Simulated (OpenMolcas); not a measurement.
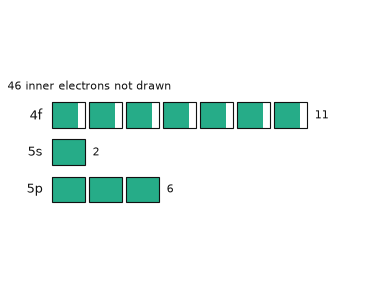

The outer shells of the leading configuration of the lowest level: a box for each of the 2l + 1 orbitals, shaded by the share of the shell that is filled, with the electron count at the right.

## Er³⁺: multiconfigurational calculation (part 1 of 2)

System: Er³⁺, among 8 point charges of −1 e at 2.5 Å, cube (Oh), whose field is part of the energies.
Method: state-averaged CASSCF, active space 11 electrons in the shell 4f, basis ANO-RCC-VTZP, DKH2 scalar Hamiltonian, spin-orbit coupling by RASSI with atomic mean-field integrals (OpenMolcas).

### The input
```
&GATEWAY
Coord
1

Er 0.0 0.0 0.0
Basis=ANO-RCC-VTZP
Group=XYZ
NoMove
AngMom=0.0 0.0 0.0
AMFI
XField
4 Angstrom 0
1.443376 1.443376 1.443376 -1.000000
1.443376 1.443376 -1.443376 -1.000000
1.443376 -1.443376 1.443376 -1.000000
1.443376 -1.443376 -1.443376 -1.000000
&SEWARD
&RASSCF
FileOrb=start.orb
Symmetry=2
Spin=4
nActEl=11 0 0
Inactive=15 12
Ras2=0 7
CIRoot=35 35 1
SDav=35
CIMx=300
Iter=120 100
PrWF=0.3
OrbListing=Nothing
MaxOrb=0
>>> COPY $Project.JobIph JOB001
&RASSCF
FileOrb=start.orb
Symmetry=2
Spin=2
nActEl=11 0 0
Inactive=15 12
Ras2=0 7
CIRoot=112 112 1
SDav=112
CIMx=300
Iter=120 100
PrWF=0.3
OrbListing=Nothing
MaxOrb=0
CIOnly
>>> COPY $Project.JobIph JOB002
&RASSI
NrOfJobIphs=2 30 56
1 2 3 4 5 6 7 8 9 10 11 12 13 14 15 16 17 18 19 20 21 22 23 24 25 26 27
28 29 30
1 2 3 4 5 6 7 8 9 10 11 12 13 14 15 16 17 18 19 20 21 22 23 24 25 26 27
28 29 30 31 32 33 34 35 36 37 38 39 40 41 42 43 44 45 46 47 48 49 50 51
52 53 54 55 56
IphNames
JOB001
JOB002
EJob
SpinOrbit
DIPRint=1.0
SOCoupling=1000.0
Subsets=2
Property=9
'ANGMOM' 1 'ANGMOM' 2 'ANGMOM' 3 'MLTPL  1' 1 'MLTPL  1' 2 'MLTPL  1' 3
'AMFI' 1 'AMFI' 2 'AMFI' 3
SOProperty=3
'ANGMOM' 1 'ANGMOM' 2 'ANGMOM' 3
```

The file start.orb holds starting orbitals from an earlier step. A driver script formed the levels outside the program, from RASSI's spin-orbit matrix and the active-space energies, averaged over the components of each term or state.

Hardware: 1 CPU thread, shared host.

### The program's output (extracts)
```
--- SEWARD ---
Basis set label: ER.ANO-RCC...8S7P5D3F2G1H.

      Electronic valence basis set:
      ------------------
      Associated Effective Charge  68.000000 au
      Associated Actual Charge     68.000000 au
      Nuclear Model: Point charge

      Shell  nPrim  nBasis  Cartesian Spherical Contaminant
         s      25       8        X
         p      22       7        X
         d      15       5                 X
         f      11       3                 X
         g       4       2                 X
         h       2       1                 X
                  Relativistic Douglas-Kroll-Hess integrals:
                    - DKH order of Hamiltonian: 2
                    - DKH order of Properties : 0
                  Atomic mean-field integrals
--- RASSCF ---
Wave function specifications:
      -----------------------------

      Number of closed shell electrons          54
      Number of electrons in active shells      11
      Max number of holes in RAS1 space          0
      Max nr of electrons in RAS3 space          0
      Number of inactive orbitals               27
      Number of active orbitals                  7
      Number of secondary orbitals              70
      Spin quantum number                      1.5
      State symmetry                             2
Orbital specifications:
      -----------------------

      Symmetry species                           1   2
                                                ag  au
      Frozen orbitals                            0   0
      Inactive orbitals                         15  12
      Active orbitals                            0   7
      RAS1 orbitals                              0   0
      RAS2 orbitals                              0   7
      RAS3 orbitals                              0   0
      Secondary orbitals                        36  34
      Deleted orbitals                           0   0
      Number of basis functions                 51  53
      Number of CSFs                            35
      Number of root(s) required                35
      Iter CI   SX   CI       RASSCF       Energy    max ROT     max BLB   max BLB  Level Ln srch  Step   QN
          iter iter root      energy       change     param      element    value   shift minimum  type update
 Nr of preliminary CI iterations:   1
      Total energies have been shifted. Add               -13000.00 au
        1   1   12    0   -77.79222445    0.00E+00  -7.38E-02   14  30 2  3.70E-01*  0.00   0.00    SX    NO
        2   1   14    0   -77.82373165   -3.15E-02*  7.48E-02   16  32 2 -3.68E-01*  0.00   0.00    SX    NO
        3   1   11    0   -77.78281231    4.09E-02*  7.80E-02   16  32 2  4.44E-01*  0.00   0.00    SX    NO
        4   1   14    0   -77.77595264    6.86E-03*  8.31E-02   16  32 2 -4.26E-01*  0.00   0.00    SX    NO
        5   1   11    0   -77.73574358    4.02E-02*  4.43E-02   16  32 2  5.02E-01*  0.00   0.48    SX   YES
        6   1   12    0   -77.95567440   -2.20E-01* -2.97E-03   16  39 2  2.92E-02*  0.00   0.96    QN   YES
        7   1   10    0   -77.95657076   -8.96E-04* -8.16E-04   16  32 2  3.12E-03*  0.00   1.04    QN   YES
        8   1    9    0   -77.95659475   -2.40E-05* -1.14E-04   15  18 1 -7.21E-04*  0.00   0.97    QN   YES
        9   1    8    0   -77.95659549   -7.31E-07* -1.48E-05   11  24 2 -1.16E-04*  0.00   0.91    QN   YES
       10   1    5    0   -77.95659550   -1.34E-08*  8.67E-07    9  18 1  6.42E-06   0.00   1.02    QN   YES
       11   1    2    0   -77.95659550   -1.46E-11   8.46E-08   15  16 1 -4.85E-07   0.00   2.50    QN   YES
      Convergence after 11 iterations
       12   1    2    0   -77.95659550   -1.82E-12   8.46E-08   15  16 1 -8.67E-08   0.00   2.50    QN   YES
      Natural orbitals and occupation numbers for root  1
      sym 2:   1.722597   1.270262   1.584754   1.280573   1.872550   1.512980   1.756284
      Natural orbitals and occupation numbers for root  2
      sym 2:   1.668173   1.787443   1.510967   1.905496   1.538238   1.270262   1.319420
      Natural orbitals and occupation numbers for root  3
      sym 2:   1.924795   1.379430   1.146740   1.314796   1.655970   1.689975   1.888294
::    RASSCF root number  1 Total energy: -13078.04026004
::    RASSCF root number  2 Total energy: -13078.04026004
::    RASSCF root number  3 Total energy: -13078.04023543
::    RASSCF root number  4 Total energy: -13078.04023543
::    RASSCF root number  5 Total energy: -13078.04023543
::    RASSCF root number  6 Total energy: -13078.03992250
::    RASSCF root number  7 Total energy: -13078.03985438
::    RASSCF root number  8 Total energy: -13078.03985438
::    RASSCF root number  9 Total energy: -13078.03985438
::    RASSCF root number 10 Total energy: -13078.03978725
::    RASSCF root number 11 Total energy: -13078.03978725
::    RASSCF root number 12 Total energy: -13078.03978725
::    RASSCF root number 13 Total energy: -13078.03971945
::    RASSCF root number 14 Total energy: -13077.95677505
::    RASSCF root number 15 Total energy: -13077.95677505
::    RASSCF root number 16 Total energy: -13077.95677505
::    RASSCF root number 17 Total energy: -13077.95660254
::    RASSCF root number 18 Total energy: -13077.95657062
::    RASSCF root number 19 Total energy: -13077.95657062
::    RASSCF root number 20 Total energy: -13077.95657062
::    RASSCF root number 21 Total energy: -13077.95613195
::    RASSCF root number 22 Total energy: -13077.90942276
::    RASSCF root number 23 Total energy: -13077.90942276
::    RASSCF root number 24 Total energy: -13077.90942276
::    RASSCF root number 25 Total energy: -13077.90879443
::    RASSCF root number 26 Total energy: -13077.90879443
::    RASSCF root number 27 Total energy: -13077.90869469
::    RASSCF root number 28 Total energy: -13077.90869469
::    RASSCF root number 29 Total energy: -13077.90869469
::    RASSCF root number 30 Total energy: -13077.90855048
--- RASSCF ---
Wave function specifications:
      -----------------------------

      Number of closed shell electrons          54
      Number of electrons in active shells      11
      Max number of holes in RAS1 space          0
      Max nr of electrons in RAS3 space          0
      Number of inactive orbitals               27
      Number of active orbitals                  7
      Number of secondary orbitals              70
      Spin quantum number                      0.5
      State symmetry                             2
Orbital specifications:
      -----------------------

      Symmetry species                           1   2
                                                ag  au
      Frozen orbitals                            0   0
      Inactive orbitals                         15  12
      Active orbitals                            0   7
      RAS1 orbitals                              0   0
      RAS2 orbitals                              0   7
      RAS3 orbitals                              0   0
      Secondary orbitals                        36  34
      Deleted orbitals                           0   0
      Number of basis functions                 51  53
      Number of CSFs                           112
      Number of root(s) required               112
      Iter CI   SX   CI       RASSCF       Energy    max ROT     max BLB   max BLB  Level Ln srch  Step   QN
          iter iter root      energy       change     param      element    value   shift minimum  type update
 Nr of preliminary CI iterations:   1
        1   1    0    0-13077.83056335    0.00E+00   0.00E+00   16  32 2 -1.13E-02*  0.00   0.00    SX    NO
      Natural orbitals and occupation numbers for root  1
      sym 2:   1.592766   1.581971   1.585776   1.589310   1.553699   1.575916   1.520562
      Natural orbitals and occupation numbers for root  2
      sym 2:   1.596358   1.595992   1.543957   1.528380   1.579550   1.572564   1.583199
      Natural orbitals and occupation numbers for root  3
      sym 2:   1.573576   1.600450   1.546440   1.531321   1.600236   1.581753   1.566225
::    RASSCF root number  1 Total energy: -13077.95798738
::    RASSCF root number  2 Total energy: -13077.95798738
::    RASSCF root number  3 Total energy: -13077.95798738
::    RASSCF root number  4 Total energy: -13077.95798372
::    RASSCF root number  5 Total energy: -13077.95798372
::    RASSCF root number  6 Total energy: -13077.95792671
::    RASSCF root number  7 Total energy: -13077.95792671
::    RASSCF root number  8 Total energy: -13077.95792671
::    RASSCF root number  9 Total energy: -13077.95792120
::    RASSCF root number 10 Total energy: -13077.95792120
::    RASSCF root number 11 Total energy: -13077.95792120
::    RASSCF root number 12 Total energy: -13077.93086454
::    RASSCF root number 13 Total energy: -13077.93086454
::    RASSCF root number 14 Total energy: -13077.93086454
::    RASSCF root number 15 Total energy: -13077.93075994
::    RASSCF root number 16 Total energy: -13077.93075994
::    RASSCF root number 17 Total energy: -13077.93071276
::    RASSCF root number 18 Total energy: -13077.93071276
::    RASSCF root number 19 Total energy: -13077.93071276
::    RASSCF root number 20 Total energy: -13077.93065117
::    RASSCF root number 21 Total energy: -13077.91648419
::    RASSCF root number 22 Total energy: -13077.91648419
::    RASSCF root number 23 Total energy: -13077.91648419
::    RASSCF root number 24 Total energy: -13077.91644170
::    RASSCF root number 25 Total energy: -13077.91644170
::    RASSCF root number 26 Total energy: -13077.91644170
::    RASSCF root number 27 Total energy: -13077.91619350
::    RASSCF root number 28 Total energy: -13077.91607518
::    RASSCF root number 29 Total energy: -13077.91607518
::    RASSCF root number 30 Total energy: -13077.91607518
```

(Continued in part 2.) Outcome of the run: converged.

Run time: the OpenMolcas run behind this needed 19 s (wall time) on one thread (processor not recorded).
